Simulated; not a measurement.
# TiPt3 (111): surface energy and levels, part 2 of 2

This session takes TiPt3 and sets out to cut the (111) surface, relax it and get its surface energy and levels.

DFT PBE, scalar-relativistic, plane waves, PAW.

**4. Relaxing the (111) slab**

Input file input.yaml:

```yaml
crystal:
  lattice:
    - [5.5835757678, 0.0, 0.0]
    - [-2.7917878839, 4.8355184589, 0.0]
    - [0.0, 0.0, 26.3974263095]
  atoms:
    - { symbol: Ti, position: [0.6666666667, 0.3333333333, 0.2841186073] }
    - { symbol: Pt, position: [0.1666666667, 0.8333333333, 0.2841186073] }
    - { symbol: Pt, position: [0.1666666667, 0.3333333333, 0.2841186073] }
    - { symbol: Pt, position: [0.6666666667, 0.8333333333, 0.2841186073] }
    - { symbol: Ti, position: [0.3333333333, 0.6666666667, 0.3704711644] }
    - { symbol: Pt, position: [0.8333333333, 0.1666666667, 0.3704711644] }
    - { symbol: Pt, position: [0.8333333333, 0.6666666667, 0.3704711644] }
    - { symbol: Pt, position: [0.3333333333, 0.1666666667, 0.3704711644] }
    - { symbol: Ti, position: [0.0, 0.0, 0.4568237215] }
    - { symbol: Pt, position: [0.5, 0.5, 0.4568237215] }
    - { symbol: Pt, position: [0.5, 0.0, 0.4568237215] }
    - { symbol: Pt, position: [0.0, 0.5, 0.4568237215] }
    - { symbol: Ti, position: [0.6666666667, 0.3333333333, 0.5431762785] }
    - { symbol: Pt, position: [0.1666666667, 0.8333333333, 0.5431762785] }
    - { symbol: Pt, position: [0.1666666667, 0.3333333333, 0.5431762785] }
    - { symbol: Pt, position: [0.6666666667, 0.8333333333, 0.5431762785] }
    - { symbol: Ti, position: [0.3333333333, 0.6666666667, 0.6295288356] }
    - { symbol: Pt, position: [0.8333333333, 0.1666666667, 0.6295288356] }
    - { symbol: Pt, position: [0.8333333333, 0.6666666667, 0.6295288356] }
    - { symbol: Pt, position: [0.3333333333, 0.1666666667, 0.6295288356] }
    - { symbol: Ti, position: [0.0, 0.0, 0.7158813927] }
    - { symbol: Pt, position: [0.5, 0.5, 0.7158813927] }
    - { symbol: Pt, position: [0.5, 0.0, 0.7158813927] }
    - { symbol: Pt, position: [0.0, 0.5, 0.7158813927] }
basis:
  ecutwfc: 420
kpoints:
  mp_grid: { grid: [9, 9, 1] }
hamiltonian:
  xc: pbe
scf:
  occupations: { method: gaussian, width: 0.1 }
output:
  forces: true
  eigenvalues: true
  write_density: true
  write_potential: true
  elf: true
  volumetric_format: npy
relax:
  adjacent_minimum: "off"
  f_tol: 0.02
  max_steps: 60
efield:
  axis: 3
  dipole_correction: true
```

Run with:

```sh
> dft run input.yaml --threads 4 --pin off --max-ram 10240MiB --backend cpu --events-out ev --progress --plain --runs-dir out
```

The log of the run:

```text
Warning: RAYON_NUM_THREADS=4 ignored (pool sized by the plan → 4); use --threads N
Engine: dft, x86_64-unknown-linux-gnu
Pseudopotentials: kind: paw
Pseudopotential: Ti, paw, valence charge 12, recommended cutoff 420 eV (normal), Ti.paw
Pseudopotential: Pt, paw, valence charge 18, recommended cutoff 420 eV (normal), Pt.paw
Functional definition: PBE
  parameter kappa = 0.804
  parameter beta = 0.06672455060314922
  exchange = pbe_x(kappa = kappa, mu = beta*pi^2/3)
  correlation = pbe_c(beta = beta)
Crystal: 24 atoms, lattice volume = 712.717 Å³
Basis set: ecut = 420 eV, 13973 PW (Γ), exchange–correlation on 80×80×360 points (8 copies of the dense FFT grid, shifted against one another)
Bands: 238, of which v1, the nominal top of the filled ones, is band 198 counted from 1 (197 counted from 0)
Symmetry: 6 space group operations
k-points: 12 of 81 (time reversal used)
Non-local potential: Ti, projectors of the file, l = 0: 3, l = 1: 2, l = 2: 3, l = 3: 1
Non-local potential: Pt, projectors of the file, l = 0: 3, l = 1: 2, l = 2: 2, l = 3: 1
PAW form: soft (Blöchl's): semilocal exchange-correlation on the pseudo side does not see the compensation charge
PAW one-centre angular grid: Ti, 590 points (default); XC on 64 Gauss nodes
PAW one-centre angular grid: Pt, 590 points (default); XC on 64 Gauss nodes
Initial density: superposition of atomic densities (neutral atoms: chi_scale 0, normalization atom), corrected by the library's trained network
Initial wavefunctions: pseudopotential atomic-orbital guess
Functional: x = pbe(κ = 0.804, μ = 0.2195149727645171), c = pbe(β = 0.06672455060314922)
SCF iter   1: F=—  HF=-240426.929737 eV  |F-HF|=—  |Δ(HF+E_count)|=         —  Δρ=9.23e-3  dr2=5.79e0  ethr=1.77e-3  p=0.000 e·Å  D=1.43e-13 V/Å  ΔV_dip=-0.00 eV  dr2_dipole=1.52e-6  V_vac-E_F(+/−)=4.71/4.71 eV  ⟨swp⟩=7.2  Hψ=10831  notcnv=0  defer=6
efield: sawtooth ramp at fractional position 0.9500 (placed from the atoms, in the widest stretch of the axis that holds none; the zero of the levels goes with the place), width 0.1000; the density the first Hamiltonian is built on has a dipole p = 0.000 e·Å; the dipole correction subtracts the counter field D = 1.43e-13 V/Å, which shifts the + side's vacuum level by -0.00 eV against the − side's; the planar-averaged density in the ramp window peaks in size at 6.4e-5 e/Å³
preconditioner: auto → LDOS  [metal: Δε(μ)=0.040 eV  Ē_g=5.202 eV  σ=0.100 eV  W_gap=0.22  n_scr=176 (ndim 8)  ℏωp=19.9 eV  f_vac=0.441  D(μ)=9.96/eV (n_scr^D=54)  β→1.0]
SCF iter   2: F=—  HF=-240428.161974 eV  |F-HF|=—  |Δ(HF+E_count)|=    1.23e0  Δρ=4.23e-2  dr2=4.49e1  ethr=1.46e-3  p=0.000 e·Å  D=3.55e-5 V/Å  ΔV_dip=-0.00 eV  dr2_dipole=9.05e-7  V_vac-E_F(+/−)=5.37/5.37 eV  ⟨swp⟩=2.0  Hψ=3595  notcnv=0  defer=341  recentre
SCF iter   3: F=—  HF=-240426.829845 eV  |F-HF|=—  |Δ(HF+E_count)|=    1.33e0  Δρ=5.03e-3  dr2=1.89e0  ethr=1.46e-3  p=0.000 e·Å  D=6.36e-6 V/Å  ΔV_dip=-0.00 eV  dr2_dipole=5.23e-8  V_vac-E_F(+/−)=4.88/4.88 eV  ⟨swp⟩=2.9  Hψ=6880  notcnv=0  defer=23
SCF iter   4: F=—  HF=-240426.783260 eV  |F-HF|=—  |Δ(HF+E_count)|=   4.66e-2  Δρ=2.77e-3  dr2=1.68e-1  ethr=4.77e-4  p=-0.000 e·Å  D=-2.63e-5 V/Å  ΔV_dip=0.00 eV  dr2_dipole=1.83e-6  V_vac-E_F(+/−)=5.12/5.11 eV  ⟨swp⟩=2.3  Hψ=3012  notcnv=0  defer=34
SCF iter   5: F=—  HF=-240426.774669 eV  |F-HF|=—  |Δ(HF+E_count)|=   8.59e-3  Δρ=5.30e-4  dr2=2.89e-3  ethr=4.24e-5  p=-0.000 e·Å  D=-8.25e-6 V/Å  ΔV_dip=0.00 eV  dr2_dipole=1.46e-6  V_vac-E_F(+/−)=5.14/5.14 eV  ⟨swp⟩=2.2  Hψ=3541  notcnv=0  defer=54
SCF iter   6: F=—  HF=-240426.775498 eV  |F-HF|=—  |Δ(HF+E_count)|=   8.28e-4  Δρ=2.59e-4  dr2=7.09e-4  ethr=7.29e-7  p=-0.000 e·Å  D=-6.97e-6 V/Å  ΔV_dip=0.00 eV  dr2_dipole=1.98e-11  V_vac-E_F(+/−)=5.14/5.14 eV  ⟨swp⟩=2.0  Hψ=4259  notcnv=0  defer=260
SCF iter   7: F=—  HF=-240426.775577 eV  |F-HF|=—  |Δ(HF+E_count)|=   7.94e-5  Δρ=1.14e-4  dr2=1.72e-4  ethr=1.79e-7  p=-0.000 e·Å  D=-2.80e-6 V/Å  ΔV_dip=0.00 eV  dr2_dipole=6.12e-8  V_vac-E_F(+/−)=5.14/5.14 eV  ⟨swp⟩=2.3  Hψ=4028  notcnv=0  defer=260
SCF iter   8: F=—  HF=-240426.775588 eV  |F-HF|=—  |Δ(HF+E_count)|=   1.11e-5  Δρ=4.20e-5  dr2=1.84e-5  ethr=4.34e-8  p=-0.000 e·Å  D=-2.25e-6 V/Å  ΔV_dip=0.00 eV  dr2_dipole=9.55e-9  V_vac-E_F(+/−)=5.14/5.14 eV  ⟨swp⟩=2.8  Hψ=4067  notcnv=0  defer=260
SCF iter   9: F=-240426.775593 eV  HF=-240426.775593 eV  |F-HF|=2.08e-7  |Δ(HF+E_count)|=   4.59e-6  Δρ=1.76e-5  dr2=3.36e-6  ethr=2.53e-9  p=-0.000 e·Å  D=-9.68e-7 V/Å  ΔV_dip=0.00 eV  dr2_dipole=5.63e-10  V_vac-E_F(+/−)=5.14/5.14 eV  ⟨swp⟩=19.3  Hψ=26071  notcnv=0
SCF 1 converged in 9 iterations: F = -240426.775593 eV  dr2 = 3.36e-6
relax step   1: F+E_penalty+E_count = -240426.77559300 eV  Δ(F+E_penalty+E_count) = +0.000e0 eV  max|allowed force component| = 1.332e0 eV/Å  Δτ_max = 0.0000 Å  (9 SCF iters, dr2 threshold 1.00e-5 eV, accepted)
[... 13 lines left out ...]
relax step   2: F+E_penalty+E_count = -240427.09344148 eV  Δ(F+E_penalty+E_count) = -3.178e-1 eV  max|allowed force component| = 8.841e-1 eV/Å  Δτ_max = 0.1943 Å  (7 SCF iters, dr2 threshold 1.00e-4 eV, accepted)
[... 10 lines left out ...]
relax step   3: F+E_penalty+E_count = -240427.25951681 eV  Δ(F+E_penalty+E_count) = -1.661e-1 eV  max|allowed force component| = 1.123e-1 eV/Å  Δτ_max = 0.0680 Å  (7 SCF iters, dr2 threshold 4.89e-5 eV, accepted)
[... 10 lines left out ...]
relax step   4: F+E_penalty+E_count = -240427.26682626 eV  Δ(F+E_penalty+E_count) = -7.309e-3 eV  max|allowed force component| = 4.396e-2 eV/Å  Δτ_max = 0.0197 Å  (7 SCF iters, dr2 threshold 7.88e-7 eV, accepted)
[... 11 lines left out ...]
relax step   5: F+E_penalty+E_count = -240427.26660099 eV  Δ(F+E_penalty+E_count) = +2.253e-4 eV  max|allowed force component| = 4.516e-2 eV/Å  Δτ_max = 0.0223 Å  (8 SCF iters, rejected (line search))
[... 15 lines left out ...]
relax step   6: F+E_penalty+E_count = -240427.26742996 eV  Δ(F+E_penalty+E_count) = -6.037e-4 eV  max|allowed force component| = 1.651e-3 eV/Å  Δτ_max = 0.0098 Å  (10 SCF iters, accepted)
WARN: The output density's exchange-correlation potential varies sharply where the density is thin. Do not read a vacuum level from v_tot or v_xc, or from such a field of the output density. On a cell that repeats whose density bears no net charge and no dipole along the vacuum's axis use v_es (v_loc + v_h of the components); under efield.dipole_correction with no amplitude use v_es + v_field, which holds any external_charges[].barrier, or the levels of the report's work_function block, which leave it out; under a non-zero efield.amplitude the vacuum is tilted and has no level; on a cell that repeats and bears such a dipole with no correction it is tilted too, and efield.dipole_correction with no amplitude gives each side of its ramp a level where efield: is served; in a cell that repeats whose density bears a net charge (total_charge, or a fill off its count) it is curved and has none; of a slab under crystal.periodic whose density bears no net charge use v_es, which has a level on each side, short of where the two are joined; of another it falls or rises all the way out and has none; of a slab beside external_charges read slab_vacuum_level instead, which it has where they leave it neutral. The grid or the basis barely resolves most such structure, and the values can differ between equally converged runs; as a rule a tighter scf.convergence.dr2_threshold does not remove it. Where the density itself ripples (under the LDA too) a higher basis.ecutwfc lessens it. The files hold the spikes' plane waves up to the density's cutoff. Files: v_tot_of_output_density and the like, and their columns of v_z.tsv (output.write_potential); v_xc_of_output_density and the like, and their columns of v_comp_z.tsv (output.write_potential_components). Measured: with its Gaussian average of σ = 0.25 Å subtracted twice, the exchange-correlation potential is over 0.1 eV at 195 of the grid points where the equally averaged density (valence and model cores) is under 1e-3 e/Å³, and 0.352 eV at the most among them, at an averaged density of 2.3e-8 e/Å³. See output.write_potential in the manual, Limitations
SCF converged after 10 iterations
Free energy (F): -240427.267430 eV
Harris-Foulkes:  -240427.267430 eV  (|F-HF|=6.40e-10)
Internal energy: -240427.220069 eV  (E = F + TS)
E sigma→0 (E₀):  -240427.243749 eV
Entropy (-TS):   -0.047361 eV (-1.973 meV/atom)
Fermi energy:    8.475821 eV
Dipole field:    D = 0.000000 V/Å  (p = 0.000001 e·Å, saw-weighted, corrected)
Work function:   Φ+ = 5.2209 eV   Φ− = 5.2209 eV
Levels:          The Fermi level and band energies are counted from a zero that moves with the ramp; work functions are not
--- Per-component energies (eV) ---
  E_band       = -8514.741719
  E_kinetic    = 13100.196511
  E_local      = -581081.341826  (includes V_loc(G=0)·N_el)
  E_nonlocal   = 3621.442682
  E_hartree    = 284122.289633
  E_xc         = -5301.947572
  E_vxc        = -6188.827944  (∫ρ·V_xc dr)
  E_paw        = -176449.252007  (= ΣΔE_a)
  E_vpaw       = -6210.789892  (= ΣTr[D̂ρ^β])
  E_aug_tail   = 0.004340  (compensation charges beyond the density's cutoff)
  E_efield     = 0.000000  (sawtooth field / dipole correction)
  E_vefield    = 0.000000  (∫n·V_field dr)
  E_ewald      = 221561.388170
  E_smearing   = -0.047361  (= −TS)
  E_closure    = 0.000000  (closes the sum)
  Σ components = -240427.267430   (vs F -240427.267430, Δ=0.00e0)
--- Forces (eV/Å), atoms counted from 1 ---
  atom   1  Ti     0.00000000     0.00000000    -0.00009118
  atom   2  Pt     0.00050186    -0.00028975    -0.00113603
  atom   3  Pt     0.00000000     0.00057949    -0.00113603
  atom   4  Pt    -0.00050186    -0.00028975    -0.00113603
  atom   5  Ti    -0.00000000    -0.00000000     0.00003169
  atom   6  Pt    -0.00038801     0.00022402    -0.00055605
  atom   7  Pt     0.00000000    -0.00044804    -0.00055605
  atom   8  Pt     0.00038801     0.00022402    -0.00055605
  atom   9  Ti    -0.00000000    -0.00000000     0.00164544
  atom  10  Pt    -0.00008941     0.00005162    -0.00100272
  atom  11  Pt     0.00000000    -0.00010324    -0.00100272
  atom  12  Pt     0.00008941     0.00005162    -0.00100272
  atom  13  Ti     0.00000000     0.00000000    -0.00165091
  atom  14  Pt     0.00008961    -0.00005174     0.00101066
  atom  15  Pt    -0.00000000     0.00010348     0.00101066
  atom  16  Pt    -0.00008961    -0.00005174     0.00101066
  atom  17  Ti     0.00000000     0.00000000    -0.00003903
  atom  18  Pt     0.00038282    -0.00022102     0.00054912
  atom  19  Pt    -0.00000000     0.00044204     0.00054912
  atom  20  Pt    -0.00038282    -0.00022102     0.00054912
  atom  21  Ti    -0.00000000    -0.00000000     0.00008544
  atom  22  Pt    -0.00050210     0.00028989     0.00114128
  atom  23  Pt    -0.00000000    -0.00057977     0.00114128
  atom  24  Pt     0.00050210     0.00028989     0.00114128
  max |Σ_I F_I| component: 2.29e-7 eV/Å
--- Band table (eV; the first three rows and the last of 12) ---
  k-point 0: bands = ["-90.1768", "-90.1663", "-90.1586", "-90.1586", "-90.1533", "-90.1533", "-90.1348", "-90.1346", "-90.1202", "-90.1202", "-90.1201", "-90.1201", "-89.7003", "-89.7003", "-89.6846", "-89.6846", "-89.6846", "-89.6846", "-49.4518", "-49.4506", "-49.3751", "-49.3751", "-49.3405", "-49.3405", "-44.5974", "-44.5630", "-44.5528", "-44.5357", "-44.5146", "-44.5146", "-44.5036", "-44.5036", "-44.4902", "-44.4486", "-44.4486", "-44.4359", "-44.4359", "-44.4224", "-44.3723", "-44.3723", "-44.3645", "-44.3645", "-44.3579", "-44.3208", "-44.3143", "-44.3143", "-44.3113", "-44.2671", "-44.2671", "-44.2577", "-44.2520", "-44.2497", "-44.2492", "-44.2492", "-44.2471", "-44.2471", "-44.2244", "-44.2244", "-44.2240", "-44.2240", "-44.1341", "-44.1338", "-44.0390", "-44.0390", "-44.0389", "-44.0389", "-43.8945", "-43.8945", "-43.8407", "-43.8407", "-43.8407", "-43.8407", "-43.8005", "-43.8004", "-43.7613", "-43.7613", "-43.7613", "-43.7613", "-25.6793", "-25.6783", "-25.6783", "-25.6773", "-25.6721", "-25.6719", "-25.6719", "-25.6687", "-25.6293", "-25.6293", "-25.6292", "-25.6292", "-25.5485", "-25.5484", "-25.5001", "-25.5001", "-25.5001", "-25.5001", "-0.8525", "-0.1476", "0.7362", "1.4551", "1.7407", "1.7515", "1.8527", "1.8527", "1.8679", "2.1973", "2.2126", "2.2126", "2.3495", "2.4340", "2.4340", "2.4712", "2.5191", "2.5191", "2.5295", "2.5295", "2.5665", "2.7921", "2.9246", "2.9963", "2.9963", "3.0034", "3.0034", "3.0909", "3.1751", "3.1751", "3.4545", "3.8206", "3.8206", "4.1919", "4.4067", "4.4067", "4.5233", "4.5233", "4.6445", "4.6445", "4.6610", "4.7030", "4.8162", "4.8972", "5.1654", "5.2574", "5.2574", "5.2700", "5.3338", "5.3871", "5.3871", "5.3882", "5.3882", "5.4268", "5.5393", "5.5393", "5.5871", "5.5871", "5.7184", "5.7184", "5.8536", "5.8536", "5.9878", "5.9878", "6.0411", "6.0411", "6.0515", "6.1065", "6.1065", "6.3460", "6.5595", "6.5595", "6.6910", "6.6910", "6.9304", "6.9327", "6.9327", "7.1464", "7.1464", "7.1872", "7.1872", "7.2090", "7.2090", "7.4299", "7.6817", "7.7061", "7.8894", "7.9372", "7.9372", "8.0501", "8.1359", "8.3008", "8.3488", "8.3488", "8.3739", "8.4722", "8.6236", "8.6779", "8.8105", "8.8392", "8.8392", "8.8578", "8.8786", "9.0140", "9.0140", "9.2485", "9.3374", "9.3388", "9.3388", "9.5053", "9.5053", "9.5185", "9.5185", "9.7644", "9.7644", "9.8235", "9.8235", "9.8693", "9.8693", "9.9196", "9.9196", "9.9288", "9.9288", "10.1207", "10.1207", "10.1788", "10.1788", "10.3160", "10.6193", "10.6193", "10.8011", "10.8122", "10.8122", "11.1705", "11.1705", "11.2327", "11.4575", "11.4575", "11.7219", "11.7908", "11.7908", "11.8800"]
[... 3 lines left out ...]
--- Relaxed structure (6 steps of the walk, 5 accepted, 0 SCFs on fresh bases) ---
  F+E_penalty+E_count = -240427.26742996 eV   max|allowed force component| = 1.651e-3 eV/Å
  atoms:
    - { symbol: Ti, position: [0.6666666666666667, 0.33333333333333337, 0.28945730644111595] }
    - { symbol: Pt, position: [0.16999702455256024, 0.83000297544744, 0.2836285254220649] }
    - { symbol: Pt, position: [0.16999702455256024, 0.3399940491051205, 0.2836285254220649] }
    - { symbol: Pt, position: [0.6600059508948797, 0.83000297544744, 0.2836285254220649] }
    - { symbol: Ti, position: [0.3333333333333333, 0.6666666666666667, 0.36207836166459195] }
    - { symbol: Pt, position: [0.8340181328643703, 0.16598186713562957, 0.37131925338510047] }
    - { symbol: Pt, position: [0.8340181328643705, 0.668036265728741, 0.37131925338510047] }
    - { symbol: Pt, position: [0.33196373427125914, 0.16598186713562957, 0.37131925338510047] }
    - { symbol: Ti, position: [1.3597319843729356e-18, 2.989550983909797e-20, 0.45909138912064035] }
    - { symbol: Pt, position: [0.5000762966383221, 0.49992370336167785, 0.4571336617505349] }
    - { symbol: Pt, position: [0.5000762966383221, 0.0001525932766442523, 0.4571336617505349] }
    - { symbol: Pt, position: [-0.00015259327664421396, 0.49992370336167785, 0.4571336617505349] }
    - { symbol: Ti, position: [0.6666666666666667, 0.33333333333333337, 0.5409086417456486] }
    - { symbol: Pt, position: [0.16659036163619495, 0.8334096383638049, 0.5428663043490235] }
    - { symbol: Pt, position: [0.1665903616361951, 0.3331807232723902, 0.5428663043490235] }
    - { symbol: Pt, position: [0.66681927672761, 0.8334096383638049, 0.5428663043490235] }
    - { symbol: Ti, position: [0.3333333333333333, 0.6666666666666667, 0.6379216598022089] }
    - { symbol: Pt, position: [0.8326485815157567, 0.16735141848424348, 0.628680762023723] }
    - { symbol: Pt, position: [0.8326485815157566, 0.6652971630315132, 0.628680762023723] }
    - { symbol: Pt, position: [0.334702836968487, 0.16735141848424348, 0.628680762023723] }
    - { symbol: Ti, position: [-2.6326697226835487e-18, 2.989550983909545e-20, 0.7105427361512947] }
    - { symbol: Pt, position: [0.4966696469910449, 0.5033303530089551, 0.7163714614277205] }
    - { symbol: Pt, position: [0.4966696469910449, -0.006660706017910219, 0.7163714614277205] }
    - { symbol: Pt, position: [0.006660706017910217, 0.5033303530089551, 0.7163714614277205] }
```

Wall time 17 min (4 threads of AMD EPYC (Zen 3), shared host); peak memory 4 GiB.

The steps of the relaxation:

| step | energy from step 1 (eV/cell) | largest force component (eV/Å) |
| --- | --- | --- |
| 1 | 0.0000 | 1.3317 |
| 2 | -0.3178 | 0.8841 |
| 3 | -0.4839 | 0.1123 |
| 4 | -0.4912 | 0.0440 |
| 5 | -0.4910 | 0.0452 |
| 6 | -0.4918 | 0.0017 |

Step 1 is the start. Step 5 was tried and not accepted.

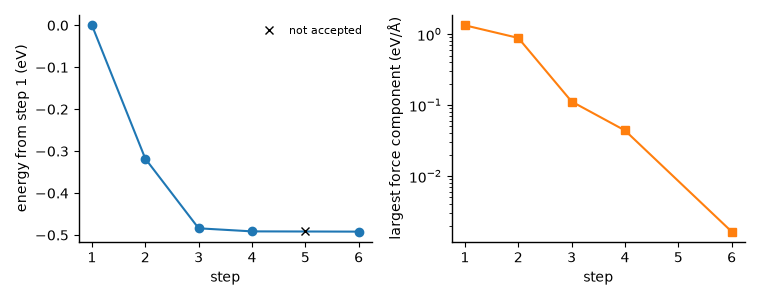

Energy and largest force along the relaxation.

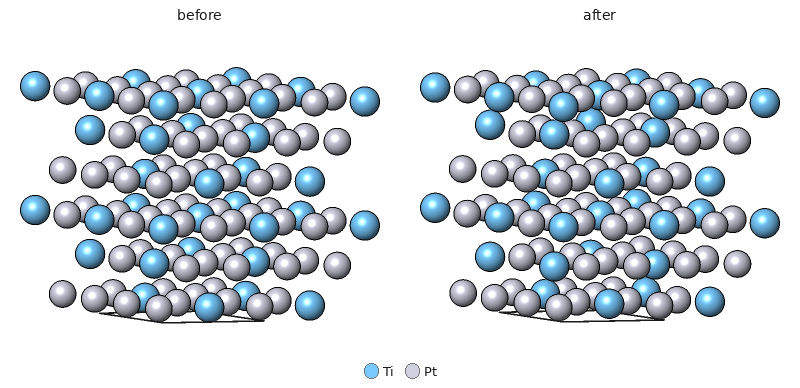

The structure before (left) and after (right) the relaxation, drawn at the same scale.

This gives work function 5.22 eV.

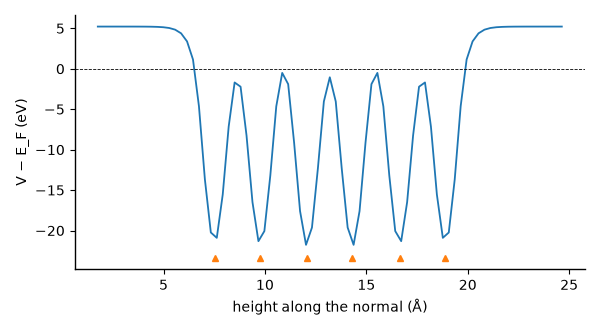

Plane-averaged electrostatic potential energy of an electron across the slab, counted from the Fermi level; triangles mark the atomic planes. The flat parts are the vacuum levels.

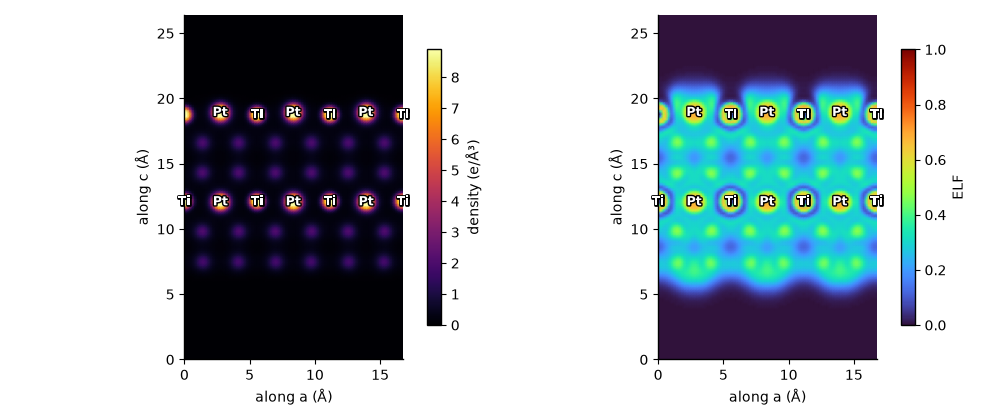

Density (left) and ELF (right) in a lattice plane of the grid's cell (edges 5.58 and 26.40 Å, at 0.000 of the third edge), which holds Ti and Pt. Only atoms in the plane are labelled; the density scale stops at 8.90 e/Å³. Both are smooth fields of the valence electrons: close to the nuclei they are not physical.

**5. Surface energy and levels of (111)**

The surface energy is (E_slab − N·E_bulk) / 2A, with N = 24 atoms and A = 27.00 Å².

|  | as cut | relaxed |
| --- | --- | --- |
| surface energy, mean of both faces | 1.81 J/m² | 1.66 J/m² |
| work function | 5.14 eV | 5.22 eV |
| dipole along +c (e·Å/cell) | 0.000 | 0.000 |

How the layers moved (bottom to top):

```
plane  atoms  spacing to the next, as cut (Å)  relaxed (Å)  change (%)  rumpling (Å)
    1  TiPt3                            2.279        2.215        -2.8         0.154
    2  TiPt3                            2.279        2.339        +2.6         0.244
    3  TiPt3                            2.279        2.237        -1.9         0.052
    4  TiPt3                            2.279        2.339        +2.6         0.052
    5  TiPt3                            2.279        2.215        -2.8         0.244
    6  TiPt3                                                                   0.154
```

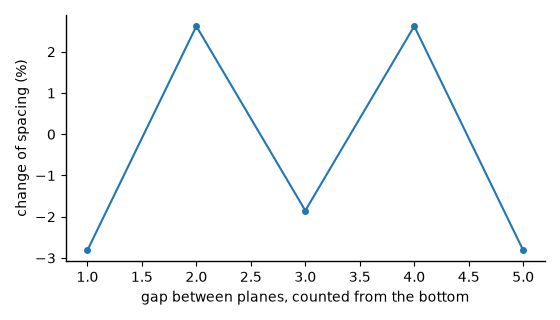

Change of each interlayer spacing on relaxation.

**6. Summary of results**

This closing draws on all 2 parts.

| quantity | value |
| --- | --- |
| surface energy, (111), cut with TiPt3 on top | 1.66 J/m² |
| work function, (111), cut with TiPt3 on top | 5.22 eV |

**Reading.** On (111) the top spacing contracts by 2.8 %, and relaxation gains 0.146 J/m² a face. The top plane rumples by 0.15 Å. Spin-orbit coupling is left out for Pt.
